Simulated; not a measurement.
# Ca3GeO (Pm-3m): a soft mode frozen in

Which phase does Ca3GeO (Pm-3m) fall into along its unstable mode, and how much energy does it gain?

Method: DFT PBEsol, scalar-relativistic, plane waves, PAW; PAW set soft_1.

## Step 1: The starting structure

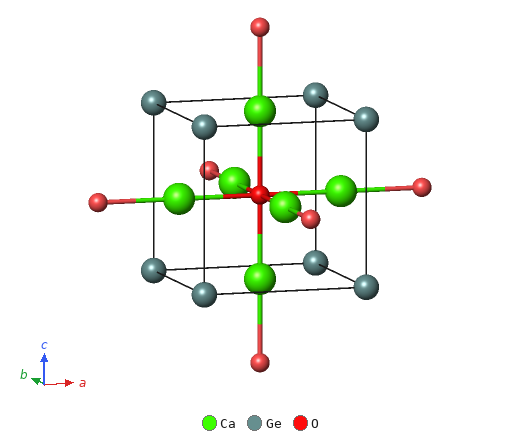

Start, viewed slightly off an axis; calcium green, germanium teal, oxygen red. Some periodic images of atoms are drawn too.

## Step 2: The dispersion

The cell comes from relaxations at this level that are not shown. Stability and thermal properties need the whole zone. Linear response on a 4×4×4 q mesh gives force constants as far as a supercell of that size would.

input.yaml

```yaml
crystal:
  lattice:
    - [4.6696542731, 0.0, 0.0]
    - [0.0, 4.6696542731, 0.0]
    - [0.0, 0.0, 4.6696542731]
  atoms:
    - { symbol: Ca, position: [0.5, 0.5, 0.0] }
    - { symbol: Ca, position: [0.0, 0.5, 0.5] }
    - { symbol: Ca, position: [0.5, 0.0, 0.5] }
    - { symbol: Ge, position: [0.0, 0.0, 0.0] }
    - { symbol: O, position: [0.5, 0.5, 0.5] }
kpoints:
  mp_grid: { grid: [8, 8, 8] }
hamiltonian:
  xc: pbesol
  pseudopotentials: { kind: paw, paw: { folder: soft_1 }, xc_functional: pbe }
scf:
  occupations: { method: methfessel_paxton, width: 0.2 }
output:
  eigenvalues: true
phonons:
  method: dfpt
  qmesh: [4, 4, 4]
  temperatures: { t_max: 1000, t_step: 50 }
  qpath:
    path:
      - [[0.0, 0.0, 0.0], [0.0, 0.5, 0.0], [0.5, 0.5, 0.0], [0.0, 0.0, 0.0], [0.5, 0.5, 0.5], [0.0, 0.5, 0.0]]
      - [[0.5, 0.5, 0.5], [0.5, 0.5, 0.0]]
    npoints: 10
```

Run with:

```bash
> dft run input.yaml --threads 4 --pin off --max-ram 10240MiB --backend cpu --events-out ev --progress --plain --runs-dir out
```

Numbers of over 12 decimals in the logs are rounded to 6 here.

The log of the run:

```text
Engine: dft, x86_64-unknown-linux-gnu
Pseudopotentials: kind: paw
Pseudopotential: Ca, paw, valence charge 10, recommended cutoff 420 eV (normal), soft_1/Ca.paw
Pseudopotential: Ge, paw, valence charge 14, recommended cutoff 420 eV (normal), soft_1/Ge.paw
Pseudopotential: O, paw, valence charge 6, recommended cutoff 420 eV (normal), soft_1/O.paw
Functional definition: PBEsol
  exchange = pbesol_x
  correlation = pbesol_c
Crystal: 5 atoms, lattice volume = 101.825 Å³
Basis set: ecut = 420 eV, 1935 PW (Γ), exchange–correlation on 64×64×64 points (8 copies of the dense FFT grid, shifted against one another)
Bands: 30, of which v1, the nominal top of the filled ones, is band 25 counted from 1 (24 counted from 0)
Symmetry: 48 space group operations
k-points: 35 of 512
Non-local potential: Ca, projectors of the file, l = 0: 3, l = 1: 2, l = 2: 2
Non-local potential: Ge, projectors of the file, l = 0: 2, l = 1: 2, l = 2: 3, l = 3: 1
Non-local potential: O, projectors of the file, l = 0: 2, l = 1: 2, l = 2: 1
PAW form: soft (Blöchl's): semilocal exchange-correlation on the pseudo side does not see the compensation charge
PAW frozen core: Ca, regenerated for the run's functional, and the local potential with it (the file was generated under x = pbe(κ = 0.804, μ = 0.219515), c = pbe(β = 0.066725))
PAW frozen core: Ge, regenerated for the run's functional, and the local potential with it (the file was generated under x = pbe(κ = 0.804, μ = 0.219515), c = pbe(β = 0.066725))
PAW frozen core: O, regenerated for the run's functional, and the local potential with it (the file was generated under x = pbe(κ = 0.804, μ = 0.219515), c = pbe(β = 0.066725))
PAW one-centre angular grid: Ca, 110 points (default); XC on 64 Gauss nodes
PAW one-centre angular grid: Ge, 590 points (default); XC on 64 Gauss nodes
PAW one-centre angular grid: O, 110 points (default); XC on 64 Gauss nodes
Initial density: superposition of atomic densities (chi_scale 0.1, normalization cell, long waves kept (reshape's long-wave potential 0.00 eV rms))
Initial wavefunctions: pseudopotential atomic-orbital guess
Functional: x = pbesol(κ = 0.804, μ = 0.123457), c = pbesol(β = 0.046)
SCF iter   1: F=—  HF=-10203.675412 eV  |F-HF|=—  |Δ(HF+E_count)|=         —  Δρ=1.10e-1  dr2=1.30e1  ethr=3.10e-3  ⟨swp⟩=8.5  Hψ=11267  notcnv=0
automatic band count: the SCF goes on with 35 bands, as 30 were too few: they end inside the smearing window of the response
preconditioner: auto → Resta (q_TF=auto, 2.423 Å⁻¹)  ε∞=2.7  [insulator: Δε(μ)=0.201 eV  Ē_g=18.471 eV  σ=0.200 eV  W_gap=0.63  n_scr=26 (ndim 8)  ℏωp=24.4 eV  f_vac=0.000  D(μ)=0.30/eV (n_scr^D=0)  ε∞_Penn≈2.7]
SCF iter   2: F=—  HF=-10201.218471 eV  |F-HF|=—  |Δ(HF+E_count)|=    2.46e0  S|Δr|=    0.00e0  Δρ=2.03e-2  dr2=6.14e-1  ethr=3.10e-3  ⟨swp⟩=3.0  Hψ=2687  notcnv=0  defer=132
preconditioner: auto → Kerker (q_TF=auto, 2.423 Å⁻¹)  [metal: Δε(μ)=0.075 eV  Ē_g=19.206 eV  σ=0.200 eV  W_gap=0.31  n_scr=26 (ndim 8)  ℏωp=24.4 eV  f_vac=0.000  D(μ)=0.13/eV (n_scr^D=0)]
SCF iter   3: F=—  HF=-10201.190144 eV  |F-HF|=—  |Δ(HF+E_count)|=   2.83e-2  S|Δr|=    0.00e0  Δρ=1.06e-2  dr2=2.03e-1  ethr=1.23e-3  ⟨swp⟩=2.0  Hψ=1884  notcnv=0  defer=140
SCF iter   4: F=—  HF=-10201.179658 eV  |F-HF|=—  |Δ(HF+E_count)|=   1.05e-2  S|Δr|=    0.00e0  Δρ=4.30e-3  dr2=4.48e-2  ethr=4.06e-4  ⟨swp⟩=2.1  Hψ=1840  notcnv=0  defer=140
SCF iter   5: F=—  HF=-10201.161138 eV  |F-HF|=—  |Δ(HF+E_count)|=   1.85e-2  S|Δr|=    0.00e0  Δρ=1.99e-3  dr2=8.44e-3  ethr=8.96e-5  ⟨swp⟩=2.1  Hψ=2292  notcnv=0  defer=135
SCF iter   6: F=—  HF=-10201.159504 eV  |F-HF|=—  |Δ(HF+E_count)|=   1.63e-3  S|Δr|=    0.00e0  Δρ=6.07e-4  dr2=7.27e-4  ethr=1.69e-5  ⟨swp⟩=2.0  Hψ=1859  notcnv=0  defer=135
SCF iter   7: F=—  HF=-10201.159332 eV  |F-HF|=—  |Δ(HF+E_count)|=   1.72e-4  S|Δr|=    0.00e0  Δρ=2.67e-4  dr2=1.16e-4  ethr=1.45e-6  ⟨swp⟩=2.9  Hψ=1929  notcnv=0  defer=135
SCF iter   8: F=—  HF=-10201.159310 eV  |F-HF|=—  |Δ(HF+E_count)|=   2.20e-5  S|Δr|=    0.00e0  Δρ=4.37e-5  dr2=2.58e-6  ethr=2.31e-7  ⟨swp⟩=2.0  Hψ=1350  notcnv=0  defer=135
SCF iter   9: F=—  HF=-10201.159311 eV  |F-HF|=—  |Δ(HF+E_count)|=   1.97e-6  S|Δr|=    0.00e0  Δρ=9.35e-6  dr2=8.13e-8  ethr=5.16e-9  ⟨swp⟩=2.0  Hψ=1862  notcnv=0  defer=135
SCF iter  10: F=—  HF=-10201.159311 eV  |F-HF|=—  |Δ(HF+E_count)|=   6.21e-8  S|Δr|=    0.00e0  Δρ=2.26e-6  dr2=5.56e-9  ethr=1.63e-10  ⟨swp⟩=2.0  Hψ=1860  notcnv=0  defer=135
[...]
SCF 1 converged in 13 iterations: F = -10201.159311 eV  dr2 = 3.53e-12
  greatest PAW one-centre occupation: 0.998 electrons in one spin orbital (limit 2), on the Ge atom at site 3 (counted from 0), in its partial waves of l = 2
Initial density: read from a saved state, or passed on in memory by an earlier SCF of this step, an earlier step, the calling program or the single point that the run made first
[...]
SCF iter   1: F=—  HF=-10201.159311 eV  |F-HF|=—  |Δ(HF+E_count)|=         —  Δρ=4.37e-7  dr2=1.02e-10  ethr=3.32e-7  ⟨swp⟩=3.1  Hψ=7588  notcnv=0
eigensolver tolerance schedule: the retry pair's looser diagonalisation over-reported the residual by 1634701.46 of it (diagonalisation noise at an unbounded share of the residual, at the tolerance the schedule requests for it); recorded, not acted on — ethr = c·dr2/N_el stays at c = 1.0e-1
preconditioner: auto → Kerker (q_TF=auto, 2.423 Å⁻¹)  [metal: Δε(μ)=0.102 eV  Ē_g=18.381 eV  σ=0.200 eV  W_gap=0.41  n_scr=26 (ndim 8)  ℏωp=24.4 eV  f_vac=0.000  D(μ)=0.12/eV (n_scr^D=0)]
SCF iter   2: F=—  HF=-10201.159311 eV  |F-HF|=—  |Δ(HF+E_count)|=   3.17e-8  S|Δr|=    0.00e0  Δρ=2.00e-7  dr2=2.37e-11  ethr=1.00e-12  ⟨swp⟩=4.1  Hψ=2986  notcnv=0
SCF iter   3: F=—  HF=-10201.159311 eV  |F-HF|=—  |Δ(HF+E_count)|=  3.64e-12  S|Δr|=    0.00e0  Δρ=1.31e-7  dr2=1.04e-11  ethr=1.00e-12  ⟨swp⟩=2.0  Hψ=2064  notcnv=0
SCF iter   4: F=-10201.159311 eV  HF=-10201.159311 eV  |F-HF|=0.00e0  |Δ(HF+E_count)|=  3.64e-12  S|Δr|=    0.00e0  Δρ=7.56e-8  dr2=4.01e-12  ethr=1.00e-12  ⟨swp⟩=2.0  Hψ=2059  notcnv=0
SCF 2 converged in 4 iterations: F = -10201.159311 eV  dr2 = 4.01e-12
k-points: 75 of 512 (irreducible under 8 space group operations, time reversal used)
iter 1 solved again at ethr=1.94e-7 eV; its pass at ethr=3.10e-3 eV (dr2=9.71e-5 eV) is discarded
SCF iter   1: F=—  HF=-10201.159199 eV  |F-HF|=—  |Δ(HF+E_count)|=         —  Δρ=6.61e-6  dr2=5.21e-8  ethr=1.94e-7  ⟨swp⟩=3.0  Hψ=13769  notcnv=0  defer=218
[...]
SCF 3 converged in 5 iterations: F = -10201.159198 eV  dr2 = 2.85e-11
NSCF: frozen V_eff on 20 k-points
NSCF: frozen V_eff on 35 k-points
[...]
DFPT response loops at q = (0, 0, 0) (fractional): preconditioner auto → Kerker (q_TF=auto, 2.423 Å⁻¹) (partly filled bands, converged f_vac=0.000); β = 1.00, the filter's whole step (`scf.mixing.beta` (0.50) is not read by the response loops under this deck's `scf.mixing.preconditioner`; to damp them name `kerker` or `kerker_dos`, under which they read `scf.mixing.beta`, and type it under 1.00, their step now; both keys bind the ground state too); Broyden in place of MSR1
NSCF: frozen V_eff on 400 k-points
DFPT response loops at q = (0, 0, 0.25) (fractional): mixed as the last ones told, above
NSCF: frozen V_eff on 250 k-points
DFPT response loops at q = (0, 0, -0.5) (fractional): mixed as the last ones told, above
NSCF: frozen V_eff on 640 k-points
DFPT response loops at q = (0, 0.25, 0.25) (fractional): mixed as the last ones told, above
NSCF: frozen V_eff on 400 k-points
DFPT response loops at q = (0, 0.25, -0.5) (fractional): mixed as the last ones told, above
NSCF: frozen V_eff on 250 k-points
DFPT response loops at q = (0, -0.5, -0.5) (fractional): mixed as the last ones told, above
NSCF: frozen V_eff on 1024 k-points
DFPT response loops at q = (0.25, 0.25, 0.25) (fractional): mixed as the last ones told, above
NSCF: frozen V_eff on 640 k-points
DFPT response loops at q = (0.25, 0.25, -0.5) (fractional): mixed as the last ones told, above
NSCF: frozen V_eff on 400 k-points
DFPT response loops at q = (0.25, -0.5, -0.5) (fractional): mixed as the last ones told, above
NSCF: frozen V_eff on 250 k-points
DFPT response loops at q = (-0.5, -0.5, -0.5) (fractional): mixed as the last ones told, above
SCF converged after 13 iterations
Stability not checked: this state was not tested for a lower state beside it, because cold or Methfessel-Paxton smearing, or corrected tetrahedra, fill the levels in a way that the test cannot read (fill_not_monotonic; see scf.lower_state_search)
Free energy (F): -10201.159311 eV
Harris-Foulkes:  -10201.159311 eV  (|F-HF|=7.28e-12)
Internal energy: -10201.159784 eV  (E = F + TS)
E sigma→0 (E₀):  -10201.159429 eV
Entropy (-TS):   0.000472 eV (0.094 meV/atom)
Fermi energy:    9.374979 eV
Step filling:    the computed levels leave a gap of 0.0000 eV = 0.0 smearing widths at the electron count; against every level under it full and every level over it empty, smearing changes F+E_penalty+E_count by -0.113 meV and its σ→0 estimate by -0.231 meV
--- Per-component energies (eV) ---
  E_band       = -503.144038
  E_kinetic    = 1028.358168
  E_local      = -4528.728210  (includes V_loc(G=0)·N_el)
  E_nonlocal   = 545.251466
  E_hartree    = 1818.990464
  E_xc         = -524.295003
  E_vxc        = -633.611357  (∫ρ·V_xc dr)
  E_paw        = -4660.432163  (= ΣΔE_a)
  E_vpaw       = -552.395833  (= ΣTr[D̂ρ^β])
  E_aug_tail   = 0.000769  (compensation charges beyond the density's cutoff)
  E_ewald      = -3881.614884
  E_core_change = 1.309609  (= ΣΔE_core)
  E_smearing   = 0.000472  (= −TS)
  E_closure    = 0.000000  (closes the sum)
  Σ components = -10201.159311   (vs F -10201.159311, Δ=0.00e0)
--- Band table (eV; the first three rows and the last of 35) ---
  k-point 0: bands = [... 21 lower, 5.0709, 9.3451, 9.3451, 9.4470, 9.4470, 9.4470, 10.0272, 10.0272, ... 6 higher]
  k-point 1: bands = [... 21 lower, 5.0494, 8.3318, 9.1401, 9.1401, 9.4712, 9.9942, 10.0835, 10.4577, ... 6 higher]
  k-point 2: bands = [... 21 lower, 4.9994, 7.2702, 8.7809, 8.7809, 9.8215, 10.2373, 10.4750, 11.1779, ... 6 higher]
  k-point 34: bands = [... 21 lower, 3.6313, 7.8881, 7.8881, 7.8881, 10.5005, 10.5005, 10.5005, 12.1553, ... 6 higher]
--- Phonons (Γ-DFPT): 4 representative perturbations + reference (Σ response iterations 12) ---
  ASR residual: 2.853e-4 → 0.000e0 eV/Å²; symmetrization residual: 6.030e-6 eV/Å²
  ASR residual per site (eV/Å²): 2.85e-4 2.85e-4 2.85e-4 8.39e-6 1.72e-4
  Γ frequencies (cm⁻¹): 0.00 0.00 0.00 109.05 109.05 109.05 133.11 133.11 133.11 262.45 262.45 262.45 342.46 342.46 342.46
--- Phonons (arbitrary-q DFPT): 10 irreducible q on the 4×4×4 mesh ---
  q = [0.0000, 0.0000, 0.0000] (star 1, of the zone-centre solve; hermiticity 1.33e-6, symmetrization 1.98e-12): -0.00 0.00 0.00 109.05 109.05 109.05 133.11 133.11 133.11 262.45 262.45 262.45 342.46 342.46 342.46
  q = [0.0000, 0.0000, 0.2500] (star 6, 9 solved perturbations in 1560 linear systems a pass and spin channel, the states on 200 of 512 k-point pairs; hermiticity 1.03e-6, symmetrization 2.05e-12): 63.67 63.67 96.91 112.66 112.66 134.37 140.53 140.53 166.39 254.69 254.69 273.01 344.42 344.42 403.63
  q = [0.0000, 0.0000, -0.5000] (star 3, 9 solved perturbations in 975 linear systems a pass and spin channel, the states on 125 of 512 k-point pairs; hermiticity 5.71e-7, symmetrization 1.75e-8): 99.06 99.06 99.17 99.17 128.39 134.74 153.15 153.15 188.32 244.91 244.91 276.00 346.18 346.18 422.61
  q = [0.0000, 0.2500, 0.2500] (star 12, 9 solved perturbations in 2460 linear systems a pass and spin channel, the states on 320 of 512 k-point pairs; hermiticity 4.61e-7, symmetrization 1.72e-13): 75.13 84.90 110.90 111.77 118.92 130.46 141.08 142.04 195.99 238.45 244.63 293.14 344.91 359.91 393.50
  q = [0.0000, 0.2500, -0.5000] (star 12, 15 solved perturbations on 200 of 512 k-point pairs; hermiticity 8.55e-7, symmetrization 3.49e-8): 74.60 100.76 112.98 119.61 120.53 127.93 150.18 150.55 221.65 223.82 231.26 306.18 345.33 367.27 397.80
  q = [0.0000, -0.5000, -0.5000] (star 3, 9 solved perturbations in 975 linear systems a pass and spin channel, the states on 125 of 512 k-point pairs; hermiticity 3.37e-7, symmetrization 1.16e-7): -29.41 102.38 118.00 118.00 146.72 146.72 147.87 147.87 204.08 210.51 244.47 336.42 344.56 380.35 380.35
  q = [0.2500, 0.2500, 0.2500] (star 8, 4 solved perturbations in 1376 linear systems a pass and spin channel, the states on 512 of 512 k-point pairs; hermiticity 5.21e-7, symmetrization 3.63e-12): 76.74 76.74 92.62 114.49 114.49 116.99 175.13 175.13 191.80 233.60 233.60 304.48 362.11 362.11 390.42
  q = [0.2500, 0.2500, -0.5000] (star 12, 9 solved perturbations in 2460 linear systems a pass and spin channel, the states on 320 of 512 k-point pairs; hermiticity 5.86e-7, symmetrization 1.52e-7): 67.46 79.69 85.20 111.25 112.96 119.40 170.83 197.77 215.52 219.26 224.65 313.31 364.61 379.93 389.56
  q = [0.2500, -0.5000, -0.5000] (star 6, 9 solved perturbations in 1560 linear systems a pass and spin channel, the states on 200 of 512 k-point pairs; hermiticity 6.85e-7, symmetrization 1.02e-7): -34.74 71.90 71.90 111.10 117.39 117.39 198.44 198.44 204.23 214.56 228.08 332.15 383.57 383.57 383.90
  q = [-0.5000, -0.5000, -0.5000] (star 1, 4 solved perturbations in 350 linear systems a pass and spin channel, the states on 125 of 512 k-point pairs; hermiticity 1.37e-8, symmetrization 2.45e-9): -40.30 -40.30 -40.30 116.48 116.48 116.48 204.49 204.49 216.97 216.97 216.97 369.69 387.52 387.52 387.52
  sum rule: each row above includes the acoustic sum rule's correction from the zone centre's row sums; it moved no ω² by more than (1.71 cm⁻¹)²
  mesh force constants: q→R imaginary residual 5.84e-19; ASR residual 2.853e-4 → 0.000e0 eV/Å²; symmetrization residual 5.329e-15 eV/Å²
  interpolated dispersion: 62 rows × 15 modes
  density of states and harmonic sums: on the 16×16×16 q-mesh, interpolated from the force constants of a 4×4×4 supercell (no non-analytic term)
  largest difference from the sums on the solved wave vectors: F 4.38e-2 eV, S 5.49e-5 and C_V 1.19e-5 eV/K
  zero-point energy: 0.186386 eV/cell   skipped modes (ω ≤ 0): 36, of them read as no rigid motion or as one in doubt: 33 (1.055e-1 modes/cell left out, lowest -40.30 cm⁻¹)   left out of the sums: 7.08e-3 of the cell's modes: C_V's classical limit lies that fraction below 3 k_B per atom; for a crystal, a wire or a layer, F and S can be off by more, and a phonons.interpolated_qmesh denser along its periods is the remedy for the sampling
```

Run time: 13 min. Hardware: 4 threads of Intel Xeon Platinum 8488C (Sapphire Rapids), shared host; peak memory 3.9 GiB.

The column dr2 measures how far the density is from self-consistency, as an energy; F and HF (Harris–Foulkes) agree once it is small.

This step gave:

```yaml
volume_per_atom: 20.36 Å³
gap_on_the_k_mesh: 0 eV
sum_rule_residual_before_enforcement: 2.85e-4 eV/Å²
lowest_frequency_on_the_path: -40.30 cm⁻¹
point_group: m-3m
highest_frequency_on_the_path_or_at_a_solved_wavevector: 422.8 cm⁻¹
highest_optical_mode_at_the_zone_centre_no_lo_to_term: 342.5 cm⁻¹
lowest_optical_zone_centre_mode: 109.0 cm⁻¹
lowest_mode_on_the_q_mesh_acoustic_modes_at_gamma_apart: -40.3 cm⁻¹
```

Frequencies (cm⁻¹) solved at each irreducible wavevector; negative means imaginary. Frequencies by wavevector, by row:

```
q in reciprocal lattice units  star  mode 1  mode 2  mode 3  mode 4  mode 13  mode 14  mode 15
                        0 0 0     1       0       0       0     109    342.5    342.5    342.5
                     0 0 0.25     6    63.7    63.7    96.9   112.7    344.4    344.4    403.6
                     0 0 -0.5     3    99.1    99.1    99.2    99.2    346.2    346.2    422.6
                  0 0.25 0.25    12    75.1    84.9   110.9   111.8    344.9    359.9    393.5
                  0 0.25 -0.5    12    74.6   100.8     113   119.6    345.3    367.3    397.8
                  0 -0.5 -0.5     3   -29.4   102.4     118     118    344.6    380.4    380.4
               0.25 0.25 0.25     8    76.7    76.7    92.6   114.5    362.1    362.1    390.4
               0.25 0.25 -0.5    12    67.5    79.7    85.2   111.2    364.6    379.9    389.6
               0.25 -0.5 -0.5     6   -34.7    71.9    71.9   111.1    383.6    383.6    383.9
               -0.5 -0.5 -0.5     1   -40.3   -40.3   -40.3   116.5    387.5    387.5    387.5
```

Interpolated from a 4×4×4 q mesh. Phonon branches along the path, in cm⁻¹:

| point | branch 1 | branch 2 | branch 3 | branch 4 | branch 12 | branch 13 | branch 14 | branch 15 |
| --- | --- | --- | --- | --- | --- | --- | --- | --- |
| Γ | 0 | 0 | 0 | 109 | 262 | 342 | 342 | 342 |
| X | 99 | 99 | 99 | 99 | 276 | 346 | 346 | 423 |
| M | -29 | 102 | 118 | 118 | 336 | 345 | 380 | 380 |
| Γ | 0 | 0 | 0 | 109 | 262 | 342 | 342 | 342 |
| R | -40 | -40 | -40 | 116 | 370 | 388 | 388 | 388 |
| X | 99 | 99 | 99 | 99 | 276 | 346 | 346 | 423 |
| jump to R | -40 | -40 | -40 | 116 | 370 | 388 | 388 | 388 |
| M | -29 | 102 | 118 | 118 | 336 | 345 | 380 | 380 |

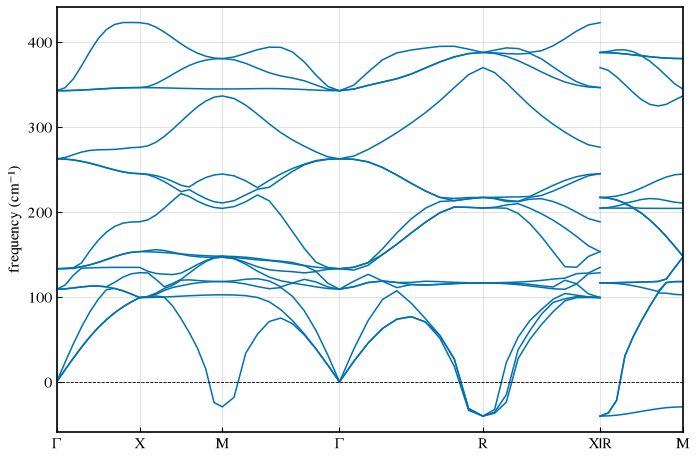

Phonon branches along the path.

Symmetry leaves 10 wavevectors to solve. The lowest mode among them, the acoustic zeros apart, lies at q = (-0.5, -0.5, -0.5) and is imaginary, 40.3i cm⁻¹, so the energy falls along it.

## Step 3: The mode frozen in, largest atomic shift 0 Å

The mode followed lies at q = (-0.5, -0.5, -0.5) with frequency 40.3i cm⁻¹ and is 3-fold degenerate, the softest among the wavevectors solved. At small amplitude the distorted cell has space group no. 140 by a symmetry search on the positions. The undistorted cell that holds it gives the zero of energy on the same k mesh.

System of this step: Ca3GeO. It takes space group Pm-3m (No. 221, cubic). Conventional cell: a = 4.670 Å, b = 4.670 Å, c = 4.670 Å, α = 90.00°, β = 90.00°, γ = 90.00°. Nearest to Ca lie 2 O at 2.33 Å. Nearest to Ge lie 12 Ca at 3.30 Å. Nearest to O lie 6 Ca at 2.33 Å. Farther neighbours and most contacts between anions are not listed.

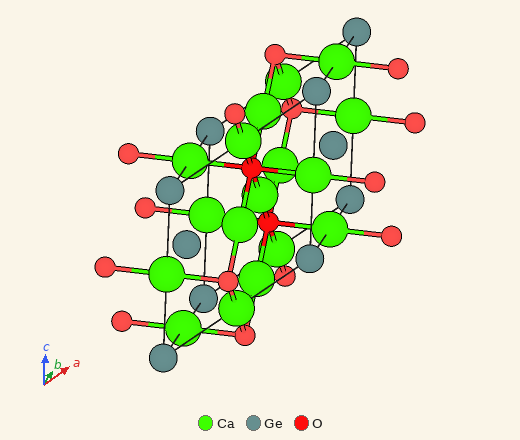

The cell of this step (calcium green, germanium teal, oxygen red). Some periodic images of atoms are drawn too.

input.yaml, the sections that differ from step 2:

```yaml
crystal:
  lattice:
    - [4.6696542731, 4.6696542731, 0.0]
    - [4.6696542731, 0.0, 4.6696542731]
    - [4.6696542731, 0.0, -4.6696542731]
  atoms:
    - { symbol: Ca, position: [0.5, 0.0, 0.0] }
    - { symbol: Ca, position: [0.5, 0.5, 0.5] }
    - { symbol: Ca, position: [0.5, 0.0, 0.5] }
    - { symbol: Ca, position: [0.5, 0.5, 0.0] }
    - { symbol: Ca, position: [0.0, 0.5, 0.0] }
    - { symbol: Ca, position: [0.0, 0.0, 0.5] }
    - { symbol: Ge, position: [0.0, 0.0, 0.0] }
    - { symbol: Ge, position: [0.0, 0.5, 0.5] }
    - { symbol: O, position: [0.5, 0.25, 0.75] }
    - { symbol: O, position: [0.5, 0.75, 0.25] }
output:
  forces: true
  stress: true
  eigenvalues: true
# kpoints, hamiltonian, scf: as in step 2
# phonons: removed
```

The log of the run:

```text
[...]
Crystal: 10 atoms, lattice volume = 203.650 Å³
Basis set: ecut = 420 eV, 3943 PW (Γ), exchange–correlation on 90×90×90 points (8 copies of the dense FFT grid, shifted against one another)
Bands: 60, of which v1, the nominal top of the filled ones, is band 50 counted from 1 (49 counted from 0)
Symmetry: 96 space group operations
[...]
k-points: 29 of 512
[...]
k-point 0: bands = [... 46 lower, 7.8877, 9.3453, 9.3453, 9.4462, 9.4462, 9.4462, 10.0270, 10.0270, ... 6 higher]
  k-point 1: bands = [... 46 lower, 7.8615, 8.8423, 8.8640, 8.8640, 9.8386, 9.8386, 10.2683, 10.2683, ... 6 higher]
  k-point 2: bands = [... 46 lower, 7.8153, 8.0750, 8.4208, 8.4208, 10.1030, 10.1030, 10.6140, 10.8567, ... 6 higher]
  k-point 28: bands = [... 46 lower, 7.6964, 7.6964, 8.3911, 8.3911, 10.9347, 10.9347, 11.0437, 11.0437, ... 6 higher]
[key lines of the parts left out:]
SCF converged after 10 iterations
Free energy (F): -20402.326729 eV
Fermi energy:    9.378989 eV
P = ⅓ Tr σ = 0.0031 GPa (0.031 kbar)
```

Wall time 5.1 s (4 threads); peak memory 0.76 GiB; 19 s of CPU time.

This step gave:

* pressure: 0.003102 GPa
* energy from the undistorted cell: 0 meV/atom

The run ends at a pressure of 0.00 GPa.

(Part 1 of 3 ends here.)

[Logs are printed without paths, hosts, clocks, repeated set-up lines and the standing remarks that a program may print on its own settings, such as how far it seeks lower states.]

[Hosts, paths, dates, database ids (printed as entryN), source tags and the programs' standing remarks are cut or masked in the printed files.]
